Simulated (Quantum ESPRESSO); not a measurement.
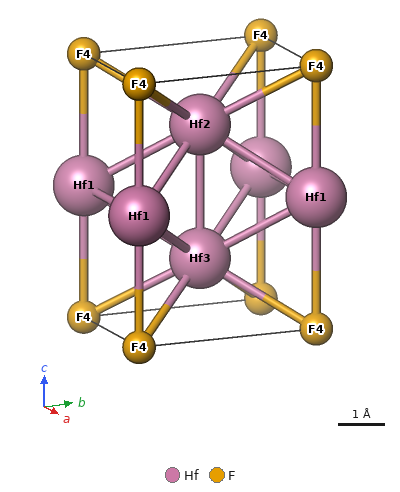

Fig. 1: The structure (ball-and-stick view of the cell of the calculation, seen slightly off an axis; atoms are numbered from 1 in the order of the input). An atom can appear more than once, as a periodic image.

**Run report: Hf$_{3}$F, relaxation of cell and atoms (part 1 of 2)**

The run: relaxation of cell and atoms of Hf$_{3}$F (4 atoms in the cell). Method and program: Kohn-Sham DFT of a periodic cell, BLYP with D3(BJ), PseudoDojo 0.5 SR PBE standard, no spin polarisation (Quantum ESPRESSO 7.5).

The structure was made by swapping elements on the sites of another compound; it need not be a known phase.

**Input**
```
&CONTROL
  calculation = 'vc-relax'
  prefix = 'pwscf'
  outdir = './tmp'
  pseudo_dir = './pseudo'
  tprnfor = .true.
  tstress = .true.
  disk_io = 'low'
  nstep = 40
  forc_conv_thr = 0.0004
  etot_conv_thr = 1d-05
/
&SYSTEM
  ibrav = 0
  nat = 4
  ntyp = 2
  ecutwfc = 84
  nbnd = 30
  input_dft = 'blyp'
  occupations = 'smearing'
  smearing = 'mv'
  degauss = 0.00367493
  vdw_corr = 'grimme-d3'
  dftd3_version = 4
/
&ELECTRONS
  conv_thr = 8d-10
  electron_maxstep = 120
  mixing_beta = 0.5
/
&IONS
  ion_dynamics = 'bfgs'
/
&CELL
  cell_dynamics = 'bfgs'
  press = 0
  press_conv_thr = 0.3
/
ATOMIC_SPECIES
Hf   178.4900 Hf.upf
F     18.9984 F.upf
CELL_PARAMETERS angstrom
   3.0182695900    0.0000000000    0.0000000000
   0.0000000000    4.2197800700    0.0000000000
   0.0000000000    0.0000000000    5.9148614000
ATOMIC_POSITIONS crystal
Hf     0.0000000000    0.0000000000    0.5000000000
Hf     0.5000000000    0.5000000000    0.7539245500
Hf     0.5000000000    0.5000000000    0.2460754500
F      0.0000000000    0.0000000000    0.0000000000
K_POINTS automatic
5 3 3 0 0 0
```

Hardware: 1 thread of Intel Xeon (Granite Rapids), 16 GiB of memory available, shared host.

Run as:
```bash
OMP_NUM_THREADS=1 pw.x -in pw.in > pw.out
```

**The program's output**
```
This program is part of the open-source Quantum ESPRESSO suite
     for quantum simulation of materials; please cite
         "P. Giannozzi et al., J. Phys.:Condens. Matter 21 395502 (2009);
         "P. Giannozzi et al., J. Phys.:Condens. Matter 29 465901 (2017);
         "P. Giannozzi et al., J. Chem. Phys. 152 154105 (2020);
          URL
     in publications or presentations arising from this work. More details at

     IMPORTANT: XC functional enforced from input :
     Exchange-correlation= BLYP
                           (   1   3   1   3   0   0   0)
     Any further DFT definition will be discarded
     Please, verify this is what you really want

     Message from routine setup:
     using ibrav=0 with symmetry is DISCOURAGED, use correct ibrav instead

     G-vector sticks info
     --------------------
     sticks:   dense  smooth     PW     G-vecs:    dense   smooth      PW
     Sum        1223    1223    345                52919    52919    7839

     Using Slab Decomposition

     bravais-lattice index     =            0
     lattice parameter (alat)  =       5.7037  a.u.
     unit-cell volume          =     508.3807 (a.u.)^3
     number of atoms/cell      =            4
     number of atomic types    =            2
     number of electrons       =        43.00
     number of Kohn-Sham states=           30
     kinetic-energy cutoff     =      84.0000  Ry
     charge density cutoff     =     336.0000  Ry
     scf convergence threshold =      8.0E-10
     mixing beta               =       0.5000
     number of iterations used =            8  plain     mixing
     energy convergence thresh.=      1.0E-05
     force convergence thresh. =      4.0E-04
     press convergence thresh. =      3.0E-01
     Exchange-correlation= BLYP
                           (   1   3   1   3   0   0   0)
     nstep                     =           40

     celldm(1)=   5.703703  celldm(2)=   0.000000  celldm(3)=   0.000000
     celldm(4)=   0.000000  celldm(5)=   0.000000  celldm(6)=   0.000000

     crystal axes: (cart. coord. in units of alat)
               a(1) = (   1.000000   0.000000   0.000000 )
               a(2) = (   0.000000   1.398079   0.000000 )
               a(3) = (   0.000000   0.000000   1.959686 )

     reciprocal axes: (cart. coord. in units 2 pi/alat)
               b(1) = (  1.000000  0.000000  0.000000 )
               b(2) = (  0.000000  0.715267  0.000000 )
               b(3) = (  0.000000  0.000000  0.510286 )

     PseudoPot. # 1 for Hf read from file:
     Hf.upf
     Pseudo is Norm-conserving + core correction, Zval = 12.0
     Generated using ONCVPSP code by D. R. Hamann
     Using radial grid of 1656 points,  8 beta functions with:
                l(1) =   0
                l(2) =   0
                l(3) =   1
                l(4) =   1
                l(5) =   2
                l(6) =   2
                l(7) =   3
                l(8) =   3

     PseudoPot. # 2 for F  read from file:
     F.upf
     Pseudo is Norm-conserving + core correction, Zval =  7.0
     Generated using ONCVPSP code by D. R. Hamann
     Using radial grid of  832 points,  5 beta functions with:
                l(1) =   0
                l(2) =   0
                l(3) =   1
                l(4) =   1
                l(5) =   2

     atomic species   valence    mass     pseudopotential
     Hf               12.00   178.49000     Hf( 1.00)
     F                 7.00    18.99840     F ( 1.00)

      8 Sym. Ops., with inversion, found

   Cartesian axes

     site n.     atom                  positions (alat units)
         1        Hf     tau(   1) = (   0.0000000   0.0000000   0.9798431  )
         2        Hf     tau(   2) = (   0.5000000   0.6990396   1.4774556  )
         3        Hf     tau(   3) = (   0.5000000   0.6990396   0.4822307  )
         4        F      tau(   4) = (   0.0000000   0.0000000   0.0000000  )

     --------------------------------------------
     DFT-D3 Dispersion Correction (3-body terms):
     --------------------------------------------
       Reference C6 values for interpolation:

         atom   Coordination number   C6
         F          0.000            19.38
         F          0.998            14.27
         Hf         0.000          2882.48
         Hf         1.925          1560.77
         Hf         3.884           841.95

       Values used:

         atom   Coordination number  R0_AB[au]  C6      C8
         Hf        10.515            4.011    841.95 170130.07
         Hf         9.280            4.011    841.95 170130.07
         Hf         9.280            4.011    841.95 170130.07
         F          1.756            2.173     14.27    244.15

         Molecular C6 ( Ry / a.u.^6 ) =      8160.30

     number of k points=    12  Marzari-Vanderbilt smearing, width (Ry)=  0.0037
                       cart. coord. in units 2pi/alat
        k(    1) = (   0.0000000   0.0000000   0.0000000), wk =   0.0444444
        k(    2) = (   0.0000000   0.0000000   0.1700953), wk =   0.0888889
        k(    3) = (   0.0000000   0.2384223   0.0000000), wk =   0.0888889
        k(    4) = (   0.0000000   0.2384223   0.1700953), wk =   0.1777778
        k(    5) = (   0.2000000   0.0000000   0.0000000), wk =   0.0888889
        k(    6) = (   0.2000000   0.0000000   0.1700953), wk =   0.1777778
        k(    7) = (   0.2000000   0.2384223   0.0000000), wk =   0.1777778
        k(    8) = (   0.2000000   0.2384223   0.1700953), wk =   0.3555556
        k(    9) = (   0.4000000   0.0000000   0.0000000), wk =   0.0888889
        k(   10) = (   0.4000000   0.0000000   0.1700953), wk =   0.1777778
        k(   11) = (   0.4000000   0.2384223   0.0000000), wk =   0.1777778
        k(   12) = (   0.4000000   0.2384223   0.1700953), wk =   0.3555556

     Dense  grid:    52919 G-vectors     FFT dimensions: (  36,  48,  72)

     Initial potential from superposition of free atoms

     starting charge      42.9944, renormalised to      43.0000
     Starting wfcs are   34 randomized atomic wfcs

     Self-consistent Calculation

     iteration #  1     ecut=    84.00 Ry     beta= 0.50
     Davidson diagonalization with overlap
     ethr =  1.00E-02,  avg # of iterations =  2.9

     total energy              =    -386.77094026 Ry
     estimated scf accuracy    <       0.50522107 Ry

     iteration #  2     ecut=    84.00 Ry     beta= 0.50
     Davidson diagonalization with overlap
     ethr =  1.17E-03,  avg # of iterations =  4.0

     total energy              =    -386.78128092 Ry
     estimated scf accuracy    <       1.45019458 Ry

     iteration #  3     ecut=    84.00 Ry     beta= 0.50
     Davidson diagonalization with overlap
     ethr =  1.17E-03,  avg # of iterations =  2.8

     total energy              =    -386.97829668 Ry
     estimated scf accuracy    <       0.05686260 Ry

     iteration #  4     ecut=    84.00 Ry     beta= 0.50
     Davidson diagonalization with overlap
     ethr =  1.32E-04,  avg # of iterations =  4.4

     total energy              =    -386.98964686 Ry
     estimated scf accuracy    <       0.00771554 Ry

     iteration #  5     ecut=    84.00 Ry     beta= 0.50
     Davidson diagonalization with overlap
     ethr =  1.79E-05,  avg # of iterations =  4.6

     total energy              =    -386.99101763 Ry
     estimated scf accuracy    <       0.00133898 Ry

     iteration #  6     ecut=    84.00 Ry     beta= 0.50
     Davidson diagonalization with overlap
     ethr =  3.11E-06,  avg # of iterations =  4.6

     total energy              =    -386.99125387 Ry
     estimated scf accuracy    <       0.00017340 Ry

     iteration #  7     ecut=    84.00 Ry     beta= 0.50
     Davidson diagonalization with overlap
     ethr =  4.03E-07,  avg # of iterations =  2.5

     total energy              =    -386.99128000 Ry
     estimated scf accuracy    <       0.00000656 Ry

     iteration #  8     ecut=    84.00 Ry     beta= 0.50
     Davidson diagonalization with overlap
     ethr =  1.53E-08,  avg # of iterations =  4.8

     total energy              =    -386.99128194 Ry
     estimated scf accuracy    <       0.00000205 Ry

     iteration #  9     ecut=    84.00 Ry     beta= 0.50
     Davidson diagonalization with overlap
     ethr =  4.77E-09,  avg # of iterations =  3.0

     total energy              =    -386.99128238 Ry
     estimated scf accuracy    <       0.00000013 Ry

     iteration # 10     ecut=    84.00 Ry     beta= 0.50
     Davidson diagonalization with overlap
     ethr =  3.13E-10,  avg # of iterations =  3.0

     total energy              =    -386.99128241 Ry
     estimated scf accuracy    <          3.7E-09 Ry

[... 330 further cycles ...]
     iteration #  5     ecut=    84.00 Ry     beta= 0.50
     Davidson diagonalization with overlap
     ethr =  4.32E-05,  avg # of iterations =  2.3

     total energy              =    -387.11394153 Ry
     estimated scf accuracy    <       0.00110877 Ry

     iteration #  6     ecut=    84.00 Ry     beta= 0.50
     Davidson diagonalization with overlap
     ethr =  2.58E-06,  avg # of iterations =  5.4

     total energy              =    -387.11416487 Ry
     estimated scf accuracy    <       0.00044700 Ry

     iteration #  7     ecut=    84.00 Ry     beta= 0.50
     Davidson diagonalization with overlap
     ethr =  1.04E-06,  avg # of iterations =  2.9

     total energy              =    -387.11424238 Ry
     estimated scf accuracy    <       0.00002516 Ry

     iteration #  8     ecut=    84.00 Ry     beta= 0.50
     Davidson diagonalization with overlap
     ethr =  5.85E-08,  avg # of iterations =  3.6

     total energy              =    -387.11424571 Ry
     estimated scf accuracy    <       0.00000599 Ry

     iteration #  9     ecut=    84.00 Ry     beta= 0.50
     Davidson diagonalization with overlap
     ethr =  1.39E-08,  avg # of iterations =  2.1

     total energy              =    -387.11424670 Ry
     estimated scf accuracy    <       0.00000013 Ry

     iteration # 10     ecut=    84.00 Ry     beta= 0.50
     Davidson diagonalization with overlap
     ethr =  2.98E-10,  avg # of iterations =  4.7

     total energy              =    -387.11424671 Ry
     estimated scf accuracy    <       0.00000018 Ry

     iteration # 11     ecut=    84.00 Ry     beta= 0.50
     Davidson diagonalization with overlap
     ethr =  2.98E-10,  avg # of iterations =  2.6

     total energy              =    -387.11424675 Ry
     estimated scf accuracy    <       0.00000003 Ry

     iteration # 12     ecut=    84.00 Ry     beta= 0.50
     Davidson diagonalization with overlap
     ethr =  8.00E-11,  avg # of iterations =  1.0

     total energy              =    -387.11424675 Ry
     estimated scf accuracy    <          2.6E-10 Ry
```

Cost: the BLYP+D3(BJ) cell relaxation behind this (4 atoms in its input) took 15 min of wall time on one thread of Intel Xeon 6975P-C (Granite Rapids). The machine was shared with other jobs.
